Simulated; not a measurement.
# Si2P+ (triplet): correlated methods under varied settings

Aim: run Si2P+ (triplet) at one geometry under a spread of methods and options, and see what each costs and gives.

The runs use an electronic-structure code, Gaussian basis; the settings change from run to run.

31 further runs of the same task are left out: 2 for a known fault of the program, 16 that didn't finish, 13 set aside as unsound or not needed. Runs told in other sessions of the task aren't counted.

### 1 What is computed

The geometry is a PBE0/def2-TZVP stationary point (not a proven minimum) of the parent state, kept for this charge and spin.

3 atoms, charge 1, spin multiplicity 3.

Atoms are counted from 1 here; the program's logs count them from 0.

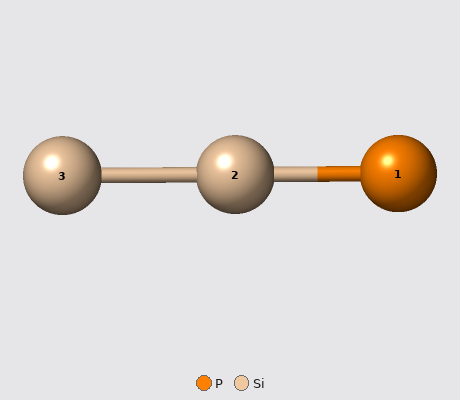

The structure; phosphorus orange, silicon light orange; atoms are numbered from 1 in the order of the file.

As a file:

```tsv
atom	x (Å)	y (Å)	z (Å)
P1	0.0000	0.0000	-2.1439
Si2	0.0000	0.0000	-0.0417
Si3	0.0000	0.0000	2.1856
```

### 2 MP2 on UHF/def2-SVP

in.yaml reads:

```yaml
crystal:
  periodic: [false, false, false]
  atoms:
    - {symbol: P, position_ang: [0.000000, 0.000000, -2.143900]}
    - {symbol: Si, position_ang: [0.000000, 0.000000, -0.041700]}
    - {symbol: Si, position_ang: [0.000000, 0.000000, 2.185600]}
basis:
  gaussian: {orbitals: def2-SVP}
total_charge: 1
magnetization: {spin_polarized: true, initial_magnetization: 2}
correlation: {method: mp2, electrons: valence}
```

The run is started by

```console
dft run in.yaml --threads 1 --pin off --events-out ev --progress --plain --max-ram 2393MiB
```

Output:

```text
Functional definition: HF
  name "HF"
  cite "Fock, Z. Phys. 61, 126 (1930) doi:10.1007/BF01340294"
  parent pbe
  exchange = exact_x
  correlation = 0
490 factors; integrals over basis functions are off by at most 1.1e-3 eV
mean field evaluation 1: about -24971.1519 eV, gradient 1.9e1 eV
mean field evaluation 2: about -24971.1535 eV, gradient 1.9e1 eV
mean field evaluation 4: about -24975.3461 eV, gradient 3.6e0 eV
mean field evaluation 8: about -24976.2483 eV, gradient 1.8e0 eV
mean field evaluation 16: about -24977.1287 eV, gradient 7.3e-3 eV
mean field evaluation 32: about -24977.9171 eV, gradient 1.8e0 eV
mean field evaluation 64: about -24976.8604 eV, gradient 5.3e-1 eV
mean field evaluation 96: about -24976.1429 eV, gradient 1.1e1 eV
mean field evaluation 128: about -24977.3278 eV, gradient 3.5e0 eV
mean field evaluation 160: about -24978.1197 eV, gradient 1.7e-6 eV
mean field evaluation 192: about -24978.1124 eV, gradient 2.0e-1 eV
mean field evaluation 224: about -24977.6794 eV, gradient 9.7e-3 eV
mean field evaluation 256: about -24976.0529 eV, gradient 5.2e0 eV
mean field evaluation 288: about -24976.1993 eV, gradient 1.3e-1 eV
mean field evaluation 320: about -24977.4747 eV, gradient 1.4e0 eV
mean field -24978.11973411 eV, -917.9289694510 hartree, gradient 1.6e-6 eV, S^2 2.704393; 20 other end points of the search recorded, 0 dependent functions left out
15 core orbitals not correlated: weight in the atoms' cores, before any rotation towards them, 1.000 or more for the frozen orbitals, at most 0.000 for the correlated occupied ones
reference -24978.11973411 eV, -917.9289694510 hartree; 7, 5 occupied and 32, 34 virtual orbitals, 490 factors
second order -5.27591832 eV of doubles, -0.00000000 eV of singles
Total energy: -24983.39565243 eV, -918.1228558731 hartree
```

Run time: 9.5 s. Hardware: 1 thread of Arm Neoverse V1, shared host.

From the report: ⟨S²⟩ of the determinant 2.704 (pure triplet: 2.00). The determinant of MP2 (⟨S²⟩ 2.70) is far from a pure spin state, so its energy mixes those of several spin states; that is harmless only where they are near-degenerate.

### 3 NEVPT2(4,3)/cc-pVDZ

in.yaml reads:

```yaml
crystal:
  periodic: [false, false, false]
  atoms:
    - {symbol: P, position_ang: [0.000000, 0.000000, -2.143900]}
    - {symbol: Si, position_ang: [0.000000, 0.000000, -0.041700]}
    - {symbol: Si, position_ang: [0.000000, 0.000000, 2.185600]}
basis:
  gaussian: {orbitals: cc-pVDZ, fitting: {mean_field: def2-universal-jkfit}}
total_charge: 1
magnetization: {spin_polarized: false, initial_magnetization: 2}
hamiltonian: {pseudopotentials: {relativity: none}}
correlation: {method: sc_nevpt2, electrons: outside_noble_gas, active_space: {window: {electrons: 4, orbitals: 3}}}
accuracy: high
scf: {lower_state_search: off}
```

The command is unchanged.

Output:

```text
Functional definition: HF
  name "HF"
  cite "Fock, Z. Phys. 61, 126 (1930) doi:10.1007/BF01340294"
  parent pbe
  exchange = exact_x
  correlation = 0
these checks for a lower state are left out or cut short: stability, starts, cluster_reference, orbital_swaps, neighbouring_geometries, increment
384 factors; integrals over basis functions are off by at most 1.8e-2 eV
mean field evaluation 1: about -24979.3086 eV, gradient 2.2e1 eV
mean field evaluation 2: about -24957.6133 eV, gradient 6.2e1 eV
mean field evaluation 4: about -24983.4066 eV, gradient 1.3e0 eV
mean field evaluation 8: about -24983.6490 eV, gradient 1.1e0 eV
mean field evaluation 16: about -24983.8842 eV, gradient 7.4e-5 eV
mean field -24983.88418496 eV, -918.1408091125 hartree, gradient 1.2e-8 eV, S^2 2.000000; 0 other end points of the search recorded, 0 dependent functions left out
reference -24983.88418496 eV, -918.1408091125 hartree; 22, 20 occupied and 32, 34 virtual orbitals, 384 factors
state -24985.70217945 eV, -918.2076191774 hartree
state -24985.70217945 eV, -918.2076191774 hartree; corrected -24991.82392965 eV, -918.4325893480 hartree
WARN: 1 active orbitals are nearly empty or full. The corrections depend on them more than the energy does, and are more stable in an active space without them
Total energy: -24991.82392965 eV, -918.4325893480 hartree
Checks for a lower state left out: stability, starts, cluster_reference, orbital_swaps, neighbouring_geometries, increment
```

It took 2.3 s on 1 thread of Arm Neoverse V1, shared host.

From the report: 9 determinants; active occupations 2.00, 1.00, 1.00. The report marks this result as in doubt.

### 4 CISD/cc-pVDZ

in.yaml: that of step 3 with these lines changed.

```diff
@@ -10,5 +10,4 @@
 magnetization: {spin_polarized: false, initial_magnetization: 2}
-hamiltonian: {pseudopotentials: {relativity: none}}
-correlation: {method: sc_nevpt2, electrons: outside_noble_gas, active_space: {window: {electrons: 4, orbitals: 3}}}
+correlation: {active_space: {ras: {orbitals: [5, 2, 32], electrons: 12, max_holes: 2, max_particles: 2}, fixed_orbitals: true}}
 accuracy: high
-scf: {lower_state_search: off}
+scf: {lower_state_search: full}
```

Same command.

Output:

```text
Functional definition: HF
  name "HF"
  cite "Fock, Z. Phys. 61, 126 (1930) doi:10.1007/BF01340294"
  parent pbe
  exchange = exact_x
  correlation = 0
384 factors; integrals over basis functions are off by at most 1.8e-2 eV
mean field evaluation 1: about -24979.3086 eV, gradient 2.2e1 eV
mean field evaluation 2: about -24957.6133 eV, gradient 6.2e1 eV
mean field evaluation 4: about -24983.4066 eV, gradient 1.3e0 eV
mean field evaluation 8: about -24983.6490 eV, gradient 1.1e0 eV
mean field evaluation 16: about -24983.8842 eV, gradient 7.4e-5 eV
mean field evaluation 32: about -24979.3086 eV, gradient 2.2e1 eV
mean field evaluation 64: about -24985.3355 eV, gradient 3.4e-1 eV
mean field evaluation 96: about -24985.3701 eV, gradient 4.6e-1 eV
mean field evaluation 128: about -24985.2446 eV, gradient 1.8e0 eV
mean field evaluation 160: about -24984.9201 eV, gradient 4.0e0 eV
mean field evaluation 192: about -24983.5415 eV, gradient 7.0e-1 eV
mean field evaluation 224: about -24983.5209 eV, gradient 5.7e-1 eV
mean field evaluation 256: about -24949.6400 eV, gradient 4.4e1 eV
mean field evaluation 288: about -24985.3401 eV, gradient 1.5e-5 eV
mean field evaluation 320: about -24985.2959 eV, gradient 5.5e-1 eV
mean field -24985.70217945 eV, -918.2076191774 hartree, gradient 1.6e-8 eV, S^2 2.000000; 21 other end points of the search recorded, 0 dependent functions left out
reference -24985.70217945 eV, -918.2076191774 hartree; 22, 20 occupied and 32, 34 virtual orbitals, 384 factors
state -24992.25632239 eV, -918.4484794882 hartree
Total energy: -24992.25632239 eV, -918.4484794882 hartree
```

Wall time 15 s (1 thread of Arm Neoverse V1, shared host).

From the report: 63,017 determinants.

### 5 CCSD/STO-3G

in.yaml reads:

```yaml
crystal:
  periodic: [false, false, false]
  atoms:
    - {symbol: P, position_ang: [0.000000, 0.000000, -2.143900]}
    - {symbol: Si, position_ang: [0.000000, 0.000000, -0.041700]}
    - {symbol: Si, position_ang: [0.000000, 0.000000, 2.185600]}
basis:
  gaussian: {orbitals: STO-3G}
total_charge: 1
magnetization: {spin_polarized: true, initial_magnetization: 2}
hamiltonian: {xc: {name: r2SCAN}}
correlation: {method: ccsd, electrons: outside_noble_gas}
```

Launched as before.

Output:

```text
Functional definition: r2SCAN
  name "r2SCAN"
  cite "Furness, Kaplan, Ning, Perdew & Sun, J. Phys. Chem. Lett. 11, 8208 (2020) doi:10.1021/acs.jpclett.0c02405"
  cite "Furness, Kaplan, Ning, Perdew & Sun, J. Phys. Chem. Lett. 11, 9248 (2020) doi:10.1021/acs.jpclett.0c03077"
  parent r2scan
  parameter k0 = 0.174
  parameter k1 = 0.065
  parameter a1 = 4.9479
  exchange = r2scan_x(k0 = k0, k1 = k1, a1 = a1)
  correlation = r2scan_c
281 factors; integrals over basis functions are off by at most 4.4e-5 eV
mean field evaluation 1: about -24741.3161 eV, gradient 1.4e1 eV
mean field evaluation 2: about -24741.3143 eV, gradient 1.4e1 eV
mean field evaluation 4: about -24738.1156 eV, gradient 2.2e1 eV
mean field evaluation 8: about -24744.1902 eV, gradient 1.1e0 eV
mean field evaluation 16: about -24744.2020 eV, gradient 2.3e-3 eV
mean field evaluation 32: about -24743.8112 eV, gradient 1.2e-6 eV
mean field evaluation 64: about -24743.6587 eV, gradient 1.5e0 eV
mean field evaluation 96: about -24743.8060 eV, gradient 2.0e-1 eV
mean field evaluation 128: about -24742.4013 eV, gradient 7.5e0 eV
mean field evaluation 160: about -24744.1954 eV, gradient 1.3e-1 eV
mean field evaluation 192: about -24735.8990 eV, gradient 7.6e0 eV
mean field -24744.20202095 eV, -909.3326520475 hartree, gradient 9.4e-6 eV, S^2 2.092238; 13 other end points of the search recorded, 0 dependent functions left out
15 core orbitals not correlated: weight in the atoms' cores, before any rotation towards them, 0.999 or more for the frozen orbitals, at most 0.000 for the correlated occupied ones
reference -24701.92050307 eV, -907.7788349249 hartree; 7, 5 occupied and 5, 7 virtual orbitals, 281 factors
second order -3.75868656 eV of doubles, -0.32095315 eV of singles
cycle   1  -3.85453233 eV  change    2.3e-1 eV  update   1.6e-1
cycle   2  -4.15602421 eV  change   -3.0e-1 eV  update   9.7e-2
cycle   3  -4.32819387 eV  change   -1.7e-1 eV  update   3.4e-2
cycle   4  -4.36477387 eV  change   -3.7e-2 eV  update   2.1e-2
cycle   5  -4.39335165 eV  change   -2.9e-2 eV  update   1.5e-2
cycle   6  -4.40575322 eV  change   -1.2e-2 eV  update   1.1e-2
cycle   7  -4.41726797 eV  change   -1.2e-2 eV  update   7.2e-3
cycle   8  -4.42359731 eV  change   -6.3e-3 eV  update   3.8e-3
cycle   9  -4.42324228 eV  change    3.6e-4 eV  update   2.2e-3
cycle  10  -4.42473093 eV  change   -1.5e-3 eV  update   1.2e-3
cycle  11  -4.42455627 eV  change    1.7e-4 eV  update   7.6e-4
cycle  12  -4.42515915 eV  change   -6.0e-4 eV  update   4.8e-4
cycle  13  -4.42550607 eV  change   -3.5e-4 eV  update   2.7e-4
cycle  14  -4.42556201 eV  change   -5.6e-5 eV  update   1.4e-4
cycle  15  -4.42557522 eV  change   -1.3e-5 eV  update   1.0e-4
cycle  16  -4.42546513 eV  change    1.1e-4 eV  update   6.3e-5
cycle  17  -4.42545187 eV  change    1.3e-5 eV  update   3.6e-5
cycle  18  -4.42544642 eV  change    5.4e-6 eV  update   2.2e-5
cycle  19  -4.42545136 eV  change   -4.9e-6 eV  update   1.4e-5
WARN: the results are in doubt because among natural orbitals full CI differs from the method by -0.306 eV
Total energy: -24706.34595443 eV, -907.9414672627 hartree
In doubt: among natural orbitals full CI differs from the method by -0.306 eV
```

It took 23 s on 1 thread of Arm Neoverse V1, shared host.

From the report: ⟨S²⟩ of the determinant 2.092 (pure triplet: 2.00); correlation -4.4255 eV; T1 0.033; largest double amplitude 0.19. The orbitals are Kohn-Sham ones, so correlation energy and T1 don't compare with those on Hartree-Fock orbitals. Mind the lines of doubt at the end of the log.

### 6 CCSD/cc-pVDZ

in.yaml reads:

```yaml
crystal:
  periodic: [false, false, false]
  atoms:
    - {symbol: P, position_ang: [0.000000, 0.000000, -2.143900]}
    - {symbol: Si, position_ang: [0.000000, 0.000000, -0.041700]}
    - {symbol: Si, position_ang: [0.000000, 0.000000, 2.185600]}
basis:
  gaussian: {orbitals: cc-pVDZ}
total_charge: 1
magnetization: {spin_polarized: false, initial_magnetization: 2}
hamiltonian: {xc: {name: PBE}}
correlation: {method: ccsd, electrons: outside_noble_gas}
scf: {omitted_lower_state_checks: [cluster_reference]}
output: {forces: true}
```

Launched as before.

Output:

```text
Functional definition: PBE
  name "PBE"
  cite "Perdew, Burke & Ernzerhof, Phys. Rev. Lett. 77, 3865 (1996) doi:10.1103/PhysRevLett.77.3865"
  parent pbe
  parameter kappa = 0.804
  parameter beta = 0.06672455060314922
  exchange = pbe_x(kappa = kappa, mu = beta*pi^2/3)
  correlation = pbe_c(beta = beta)
these checks for a lower state are left out or cut short: cluster_reference
562 factors; integrals over basis functions are off by at most 7.5e-4 eV
mean field evaluation 1: about -25009.4920 eV, gradient 3.7e1 eV
mean field evaluation 2: about -25009.4897 eV, gradient 3.7e1 eV
mean field evaluation 4: about -25006.9836 eV, gradient 4.1e1 eV
mean field evaluation 8: about -25019.5391 eV, gradient 2.9e0 eV
mean field evaluation 16: about -25019.8056 eV, gradient 1.4e0 eV
mean field evaluation 32: about -25019.1713 eV, gradient 2.1e-6 eV
mean field evaluation 64: about -25019.5990 eV, gradient 1.0e-3 eV
mean field evaluation 96: about -25019.9127 eV, gradient 1.9e0 eV
mean field evaluation 128: about -25019.9391 eV, gradient 2.2e-1 eV
mean field evaluation 160: about -25005.8330 eV, gradient 2.9e1 eV
mean field -25019.94372249 eV, -919.4659726746 hartree, gradient 9.8e-6 eV, S^2 2.000000; 12 other end points of the search recorded, 0 dependent functions left out
15 core orbitals not correlated: weight in the atoms' cores, before any rotation towards them, 1.000 or more for the frozen orbitals, at most 0.000 for the correlated occupied ones
reference -24984.81711337 eV, -918.1750935991 hartree; 7, 5 occupied and 32, 34 virtual orbitals, 562 factors
second order -7.10964696 eV of doubles, -0.54159083 eV of singles
cycle   1  -7.52715271 eV  change    1.1e-1 eV  update   1.6e-1
cycle   2  -7.90600148 eV  change   -3.8e-1 eV  update   1.0e-1
cycle   3  -8.07901000 eV  change   -1.7e-1 eV  update   2.7e-2
cycle   4  -8.10463585 eV  change   -2.6e-2 eV  update   1.4e-2
cycle   5  -8.11570522 eV  change   -1.1e-2 eV  update   8.7e-3
cycle   6  -8.11875748 eV  change   -3.1e-3 eV  update   4.8e-3
cycle   7  -8.12005182 eV  change   -1.3e-3 eV  update   2.5e-3
cycle   8  -8.12115367 eV  change   -1.1e-3 eV  update   1.2e-3
cycle   9  -8.12080604 eV  change    3.5e-4 eV  update   7.0e-4
cycle  10  -8.12048565 eV  change    3.2e-4 eV  update   3.8e-4
cycle  11  -8.12058567 eV  change   -1.0e-4 eV  update   2.2e-4
cycle  12  -8.12046147 eV  change    1.2e-4 eV  update   1.3e-4
cycle  13  -8.12056775 eV  change   -1.1e-4 eV  update   9.8e-5
cycle  14  -8.12061016 eV  change   -4.2e-5 eV  update   6.8e-5
cycle  15  -8.12058161 eV  change    2.9e-5 eV  update   4.0e-5
cycle  16  -8.12059320 eV  change   -1.2e-5 eV  update   2.2e-5
cycle  17  -8.12057034 eV  change    2.3e-5 eV  update   1.1e-5
cycle  18  -8.12056716 eV  change    3.2e-6 eV  update   5.1e-6
cycle  19  -8.12056754 eV  change   -3.8e-7 eV  update   2.6e-6
cycle  20  -8.12056790 eV  change   -3.6e-7 eV  update   1.2e-6
cycle  21  -8.12056874 eV  change   -8.3e-7 eV  update   6.8e-7
cycle  22  -8.12056891 eV  change   -1.7e-7 eV  update   4.1e-7
cycle  23  -8.12056900 eV  change   -9.1e-8 eV  update   2.4e-7
WARN: the results are in doubt because among natural orbitals full CI differs from the method by -0.101 eV
the calculation of the forces begins
Total energy: -24992.93768238 eV, -918.4735190057 hartree
Atom 0 at     0.000000     0.000000    -2.143900 Å, force     0.000000    -0.000000    -0.431536 eV/Å
Atom 1 at     0.000000     0.000000    -0.041700 Å, force    -0.000000     0.000000    -1.195091 eV/Å
Atom 2 at     0.000000     0.000000     2.185600 Å, force    -0.000000     0.000000     1.626626 eV/Å
Dipole moment:    -0.000000    -0.000000     0.455947 e Å
In doubt: among natural orbitals full CI differs from the method by -0.101 eV
Checks for a lower state left out: cluster_reference
```

Wall time 21 s (1 thread of Arm Neoverse V1, shared host).

From the report: correlation -8.1206 eV; T1 0.032; largest double amplitude 0.15. The orbitals are Kohn-Sham ones, so correlation energy and T1 don't compare with those on Hartree-Fock orbitals. The program marks this result as in doubt; its last lines say why.

### 7 CASCI(2,3)/STO-3G

in.yaml reads:

```yaml
crystal:
  periodic: [false, false, false]
  atoms:
    - {symbol: P, position_ang: [0.000000, 0.000000, -2.143900]}
    - {symbol: Si, position_ang: [0.000000, 0.000000, -0.041700]}
    - {symbol: Si, position_ang: [0.000000, 0.000000, 2.185600]}
basis:
  gaussian: {orbitals: STO-3G}
total_charge: 1
magnetization: {spin_polarized: false, initial_magnetization: 2}
correlation: {active_space: {window: {electrons: 2, orbitals: 3}, fixed_orbitals: true}}
```

Launched as before.

Output:

```text
Functional definition: HF
  name "HF"
  cite "Fock, Z. Phys. 61, 126 (1930) doi:10.1007/BF01340294"
  parent pbe
  exchange = exact_x
  correlation = 0
281 factors; integrals over basis functions are off by at most 4.4e-5 eV
mean field evaluation 1: about -24698.6774 eV, gradient 2.0e1 eV
mean field evaluation 2: about -24698.6894 eV, gradient 2.0e1 eV
mean field evaluation 4: about -24701.4460 eV, gradient 4.6e0 eV
mean field evaluation 8: about -24701.9435 eV, gradient 9.2e-1 eV
mean field evaluation 16: about -24702.0982 eV, gradient 6.2e-3 eV
mean field evaluation 32: about -24700.0609 eV, gradient 3.6e-5 eV
mean field evaluation 64: about -24700.0340 eV, gradient 1.1e0 eV
mean field evaluation 96: about -24701.9783 eV, gradient 3.1e-6 eV
mean field evaluation 128: about -24702.0975 eV, gradient 1.0e-2 eV
mean field evaluation 160: about -24687.7234 eV, gradient 4.1e1 eV
mean field evaluation 192: about -24701.9779 eV, gradient 6.9e-2 eV
mean field -24702.45383932 eV, -907.7984346704 hartree, gradient 2.4e-6 eV, S^2 2.000000; 17 other end points of the search recorded, 0 dependent functions left out
reference -24702.45383932 eV, -907.7984346704 hartree; 22, 20 occupied and 5, 7 virtual orbitals, 281 factors
state -24702.45383932 eV, -907.7984346704 hartree
Total energy: -24702.45383932 eV, -907.7984346704 hartree
```

Run time: 1.3 s. Hardware: 1 thread of Arm Neoverse V1, shared host.

From the report: 5 determinants; active occupations 1.00, 1.00, 0.00. With so small a space the active step adds no correlation: the energy is the mean field's.

### 8 MRCISD+Q(2,4)/6-31G

in.yaml: that of step 7 with these lines changed.

```diff
@@ -7,5 +7,6 @@
 basis:
-  gaussian: {orbitals: STO-3G}
+  gaussian: {orbitals: 6-31G}
 total_charge: 1
 magnetization: {spin_polarized: false, initial_magnetization: 2}
-correlation: {active_space: {window: {electrons: 2, orbitals: 3}, fixed_orbitals: true}}
+correlation: {method: fic_mrcisd_q, electrons: valence, active_space: {window: {electrons: 2, orbitals: 4}}}
+scf: {lower_state_search: off}
```

Launched as before.

Output:

```text
Functional definition: HF
  name "HF"
  cite "Fock, Z. Phys. 61, 126 (1930) doi:10.1007/BF01340294"
  parent pbe
  exchange = exact_x
  correlation = 0
these checks for a lower state are left out or cut short: stability, starts, cluster_reference, orbital_swaps, neighbouring_geometries, increment
420 factors; integrals over basis functions are off by at most 1.1e-4 eV
mean field evaluation 1: about -24976.5425 eV, gradient 2.2e1 eV
mean field evaluation 2: about -24976.5495 eV, gradient 2.2e1 eV
mean field evaluation 4: about -24980.3661 eV, gradient 3.1e0 eV
mean field evaluation 8: about -24980.8433 eV, gradient 1.4e0 eV
mean field evaluation 16: about -24981.0432 eV, gradient 5.9e-4 eV
mean field -24981.04318967 eV, -918.0364044613 hartree, gradient 2.5e-6 eV, S^2 2.000000; 0 other end points of the search recorded, 0 dependent functions left out
reference -24981.04318967 eV, -918.0364044613 hartree; 22, 20 occupied and 17, 19 virtual orbitals, 420 factors
state -24982.19138039 eV, -918.0785996919 hartree
contracted CI cycle   1: correlation 0.00000000 eV, 0.0000000000 hartree, residual 1.08e1 eV
contracted CI cycle   2: correlation -3.31229585 eV, -0.1217246273 hartree, residual 2.61e0 eV
contracted CI cycle   3: correlation -3.59609589 eV, -0.1321540863 hartree, residual 9.67e-1 eV
contracted CI cycle   4: correlation -3.63356999 eV, -0.1335312341 hartree, residual 4.10e-1 eV
contracted CI cycle   5: correlation -3.64091633 eV, -0.1338012073 hartree, residual 1.76e-1 eV
contracted CI cycle   6: correlation -3.64228561 eV, -0.1338515273 hartree, residual 7.32e-2 eV
contracted CI cycle   7: correlation -3.64250704 eV, -0.1338596649 hartree, residual 3.09e-2 eV
contracted CI cycle   8: correlation -3.64254752 eV, -0.1338611524 hartree, residual 1.33e-2 eV
contracted CI cycle   9: correlation -3.64255668 eV, -0.1338614889 hartree, residual 6.90e-3 eV
contracted CI cycle  10: correlation -3.64255909 eV, -0.1338615774 hartree, residual 3.60e-3 eV
contracted CI cycle  11: correlation -3.64255982 eV, -0.1338616042 hartree, residual 1.95e-3 eV
contracted CI cycle  12: correlation -3.64256001 eV, -0.1338616113 hartree, residual 9.94e-4 eV
state -24982.19138039 eV, -918.0785996919 hartree; corrected -24986.41946483 eV, -918.2339789292 hartree
Total energy: -24986.41946483 eV, -918.2339789292 hartree
Checks for a lower state left out: stability, starts, cluster_reference, orbital_swaps, neighbouring_geometries, increment
```

It took 1.4 s on 1 thread of Arm Neoverse V1, shared host.

From the report: 16 determinants; active occupations 0.98, 0.98, 0.02, 0.02.

(Continued in part 2 of 2.)
